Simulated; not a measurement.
Single-point calculation, with input and output: C₆H₈AsCu

System: C₆H₈AsCu (Cu(AsH3)Ph).
Method: RKS PBE0-D4/def2-TZVP.

The geometry comes from this level: r2SCAN-D4/def2-SVP. Figures and captions count atoms from 1; the log counts them from 0 in places.

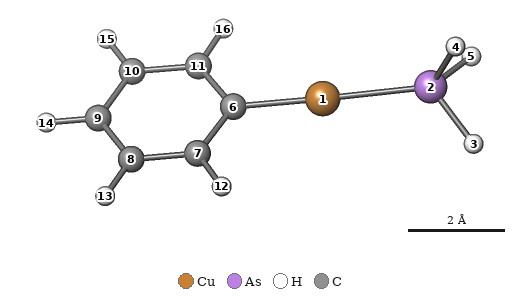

Figure 1. The structure as given in the input (ball-and-stick view, seen at a tilt; atoms are numbered from 1 in the order of the input). Sticks mark near contacts.

Input
```yaml
crystal:
  periodic: [false, false, false]
  atoms:
    - {symbol: Cu, position_ang: [-0.019746, -0.063131, 1.734737]}
    - {symbol: As, position_ang: [-0.028235, -0.060919, 4.025075]}
    - {symbol: H, position_ang: [-1.040852, -0.866195, 4.809982]}
    - {symbol: H, position_ang: [-0.227560, 1.238747, 4.774121]}
    - {symbol: H, position_ang: [1.189758, -0.516564, 4.798530]}
    - {symbol: C, position_ang: [-0.002361, -0.022470, -0.157173]}
    - {symbol: C, position_ang: [-1.192687, -0.090820, -0.915690]}
    - {symbol: C, position_ang: [-1.187565, -0.051483, -2.315147]}
    - {symbol: C, position_ang: [0.021255, 0.057801, -3.009564]}
    - {symbol: C, position_ang: [1.218414, 0.126174, -2.290171]}
    - {symbol: C, position_ang: [1.200414, 0.086033, -0.890850]}
    - {symbol: H, position_ang: [-2.161465, -0.175648, -0.407775]}
    - {symbol: H, position_ang: [-2.132664, -0.105719, -2.866984]}
    - {symbol: H, position_ang: [0.030343, 0.089135, -4.103899]}
    - {symbol: H, position_ang: [2.172449, 0.211997, -2.822272]}
    - {symbol: H, position_ang: [2.160491, 0.143064, -0.362930]}
basis:
  gaussian: {orbitals: def2-TZVP, initial_orbitals: start.molden}
hamiltonian: {xc: pbe0, dispersion: d4}
scf: {omitted_lower_state_checks: [starts]}
output: {forces: true, orbitals: {seedname: orbitals}}
```

Hardware: 2 CPU threads and a GPU, shared host.

Launched with:
```bash
dft run in.yaml --threads 2 --pin off --events-out ev --progress --plain --max-ram 32768MiB --backend cuda --devices 0, --max-vram 18GiB
```

Log
```
Functional definition: PBE0
  name "PBE0"
  cite "Adamo & Barone, J. Chem. Phys. 110, 6158 (1999) doi:10.1063/1.478522"
  cite "Perdew, Burke & Ernzerhof, Phys. Rev. Lett. 77, 3865 (1996) doi:10.1103/PhysRevLett.77.3865"
  parent pbe
  parameter a = 0.25
  parameter kappa = 0.804
  parameter beta = 0.06672455060314922
  exchange = (1 - a)*pbe_x(kappa = kappa, mu = beta*pi^2/3) + a*exact_x
  correlation = pbe_c(beta = beta)
these checks for a lower state are left out or cut short: starts
2397 factors; their error is unknown
mean field evaluation 1: about -111810.3837 eV, gradient 1.8e2 eV
mean field evaluation 2: about -111814.4169 eV, gradient 5.7e0 eV
mean field evaluation 4: about -111814.5539 eV, gradient 3.4e-3 eV
mean field evaluation 8: about -111814.8313 eV, gradient 1.2e-5 eV
mean field -111814.83134982 eV, -4109.1192612911 hartree, gradient 1.3e-5 eV, S^2 0.000000; 0 other end points of the search recorded, 0 dependent functions left out
the calculation of the forces begins
reference -111814.83139771 eV, -4109.1192630508 hartree; 53, 53 occupied and 274, 274 virtual orbitals, 2397 factors
Total energy: -111815.23737899 eV, -4109.1341825879 hartree
Atom 0 at    -0.019746    -0.063131     1.734737 Å, force     0.000947     0.000570     0.023467 eV/Å
Atom 1 at    -0.028235    -0.060919     4.025075 Å, force     0.001144     0.011973     0.423587 eV/Å
Atom 2 at    -1.040852    -0.866195     4.809982 Å, force     0.043406     0.030645    -0.069936 eV/Å
Atom 3 at    -0.227560     1.238747     4.774121 Å, force     0.007045    -0.056921    -0.057851 eV/Å
Atom 4 at     1.189758    -0.516564     4.798530 Å, force    -0.051570     0.014497    -0.063806 eV/Å
Atom 5 at    -0.002361    -0.022470    -0.157173 Å, force     0.001090     0.007824    -0.677261 eV/Å
Atom 6 at    -1.192687    -0.090820    -0.915690 Å, force     0.175162     0.025020    -0.160288 eV/Å
Atom 7 at    -1.187565    -0.051483    -2.315147 Å, force     0.170395     0.010320     0.084609 eV/Å
Atom 8 at     0.021255     0.057801    -3.009564 Å, force    -0.001473    -0.009330     0.231743 eV/Å
Atom 9 at     1.218414     0.126174    -2.290171 Å, force    -0.171410    -0.014763     0.081025 eV/Å
Atom 10 at     1.200414     0.086033    -0.890850 Å, force    -0.172095    -0.004536    -0.162255 eV/Å
Atom 11 at    -2.161465    -0.175648    -0.407775 Å, force     0.326100     0.026514    -0.169562 eV/Å
Atom 12 at    -2.132664    -0.105719    -2.866984 Å, force     0.308470     0.016538     0.171255 eV/Å
Atom 13 at     0.030343     0.089135    -4.103899 Å, force    -0.003187    -0.009794     0.356951 eV/Å
Atom 14 at     2.172449     0.211997    -2.822272 Å, force    -0.311198    -0.028852     0.164631 eV/Å
Atom 15 at     2.160491     0.143064    -0.362930 Å, force    -0.322826    -0.019703    -0.176309 eV/Å
Dipole moment:    -0.008654    -0.013207     1.316233 e Å
Checks for a lower state left out: starts
```

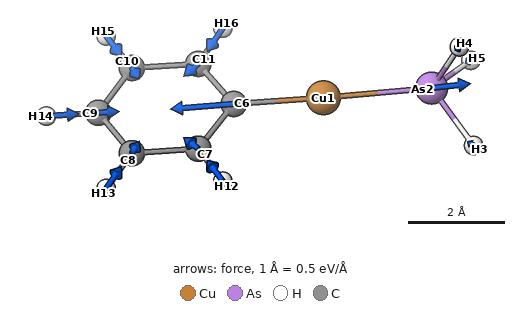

Figure 2. Forces on the atoms as blue arrows (ball-and-stick view, seen at a tilt; atoms are numbered from 1 in the order of the input); the smallest are left out. The largest act on C6 (0.68 eV/Å); As2 (0.42 eV/Å); H12, H16 (0.37 eV/Å); H14 (0.36 eV/Å), among others. The geometry is not a stationary point of this energy.

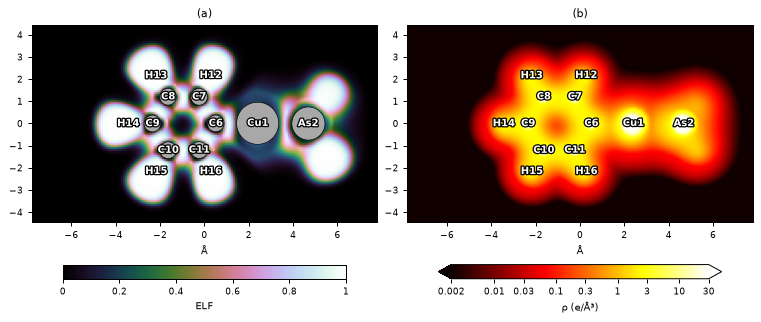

Figure 3. (a) electron localisation function; (b) electron density on the plane of atoms C8, C9 and H14. Grey discs, where drawn, cover atomic cores. C–Cu (1.89 Å): ρ at the midpoint is about 0.87 e/Å³; the ELF peaks at about 0.90 in the valence shell of C, 0.6 Å from its nucleus, and is about 0.40 at the midpoint. Cu–As (2.29 Å): ρ is about 0.57 e/Å³ halfway; the ELF peaks at about 0.75 between the atoms.

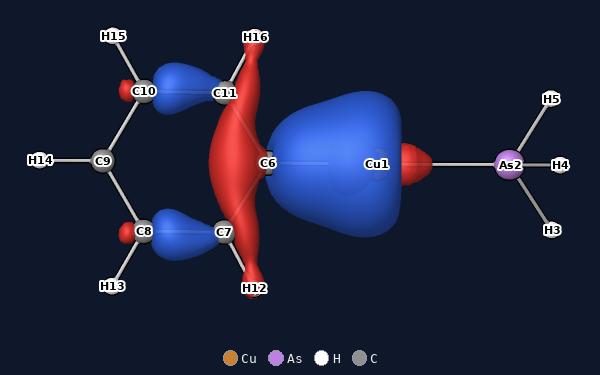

Figure 4. One frontier orbital at ±0.15 Å⁻³ᐟ² (red and blue are the two phases), seen face on. The HOMO, at −6.07 eV. By Hirshfeld shares it lies mainly on Cu1 (45 %) and C6 (30 %).

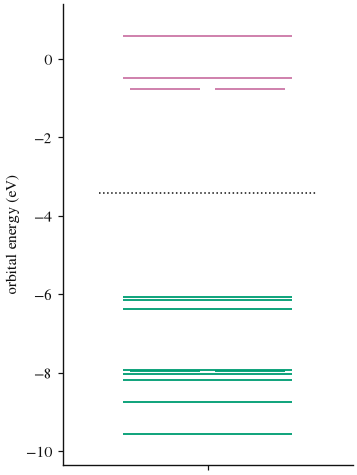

Figure 5. Orbital energies near the frontier; the dotted line parts filled from empty levels, and levels within 0.02 eV of each other stand side by side. Highest filled −6.07 eV, lowest empty −0.77 eV, 5.30 eV apart.

Summary

- outcome: converged
- total energy: −111815.2374 eV
- mean-field energy: −111814.8314 eV
- dispersion energy: −0.4060 eV
- SCF solution under orbital rotations: stable
- HOMO: −6.07 eV
- LUMO: −0.77 eV
- largest force (length of the vector): 0.677 eV/Å
- dipole moment: 6.32 D
- wall time: 14 s (CPU time 10 s)
- peak memory: 1 GiB

Hardware: one NVIDIA H100 GPU, with 2 threads of AMD EPYC 7R13. The machine and GPU were shared with other jobs. The program was a development build.
